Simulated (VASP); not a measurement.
# FeI2: energy above the lowest point against volume scale, fitted and tested on a withheld row

The database entry behind the starting cell has ideal inner coordinates that were not refined, so it need not match the best structure at ambient conditions.

System: FeI2, 2 Fe and 4 I in the cell, space group C2/m. From the study “FeI2: structure and properties in VASP”.

Method: r2SCAN, spin-polarised from an antiferromagnetic start; plane waves and PAW (Fe, I) (VASP 6.6.1). Settings shared by all rows: PAW datasets (Fe, I), PAW release PBE 64, 6×6×3 k-mesh, ENCUT 400 eV, ISMEAR 0, SIGMA 0.05 eV, starting moments 3.488 -3.488 0.012 -0.012 0.012 -0.012 μB. Spin-orbit coupling is left out, and with elements this heavy it would split and shift bands near the edges, and it can change the kind of a small gap. Only a few collinear orders were tried, on the cell as listed. The bonds form layers, and without a dispersion term the spacing between them, and what depends on it, is unreliable. No search among competing phases was made, and a listed structure need not be the one stable at ambient conditions. All values are for a static lattice at zero temperature.

Computed values, one withheld:

| volume scale | energy above the lowest point (meV/atom) |
| --- | --- |
| 0.94 | 15.86 |
| 0.96 | 7.05 |
| 0.98 | 1.88 |
| 1 | 0.00 |
| 1.02 | ? |
| 1.04 | 4.77 |
| 1.06 | 10.83 |

What energy above the lowest point should the row at volume scale = 1.02 hold? Fit a suitable law to the other rows.

**Law.** Energy against volume follows the Birch–Murnaghan form, which is a polynomial in the Eulerian strain: third order, a cubic in t = (V/1)^(−2/3) − 1. In symbols, E = c0 + c1 t + c2 t² + c3 t³, with energy above the lowest point in meV/atom.

**Fit.** Least squares on 6 rows gives c0 = 0.0035451, c1 = 26.6968, c2 = 8230.52 and c3 = 1845.69.

| volume scale | t | computed | fit | computed − fit |
| --- | --- | --- | --- | --- |
| 0.94 | 0.042113 | 15.86 | 15.862 | -0.002 |
| 0.96 | 0.027588 | 7.05 | 7.043 | 0.007 |
| 0.98 | 0.01356 | 1.88 | 1.883 | -0.003 |
| 1 | 0 | 0.00 | 0.004 | -0.004 |
| 1.04 | -0.025808 | 4.77 | 4.765 | 0.005 |
| 1.06 | -0.038101 | 10.83 | 10.832 | -0.002 |

The slope vanishes at t = -0.001623, so the minimum lies at V = 1 × (1 + t)^(−3/2) = 1.002.

Shape and fractional positions are held, so this modulus can lie above that of a cell free to relax.

**Prediction.** At volume scale = 1.02, t = -0.013115, so the law predicts 1.065 meV/atom. The computed value is 1.06 meV/atom, within one unit of its last digit of the prediction. The row lies between fitted rows, so this is an interpolation. The miss is of the size of the rounding of the printed values.

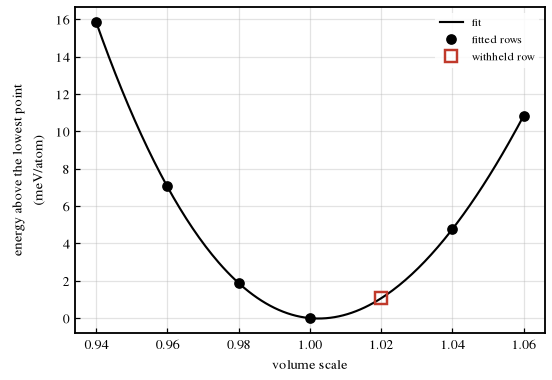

The rows, the fitted law and the withheld row.

Measured cost of this study's runs, whether or not they are used above (VASP, SCF, r2SCAN, spin-polarised, FeI2, 6 atoms, k-mesh 6×6×3, cutoff 400 eV): 7 runs, 5.2 to 6.1 min each, on 8 MPI ranks of AMD EPYC 7R43 (Zen 3), shared host.

[Hosts, paths, dates, database ids (printed as entryN), source tags and the programs' standing remarks are cut or masked in the printed files.]

[A measured line is paired with the nearest computed mode of its activity, which favours agreement.]

[In band tables of VASP the shares of atoms and orbitals are scaled to a sum of 1 inside the atoms' spheres.]
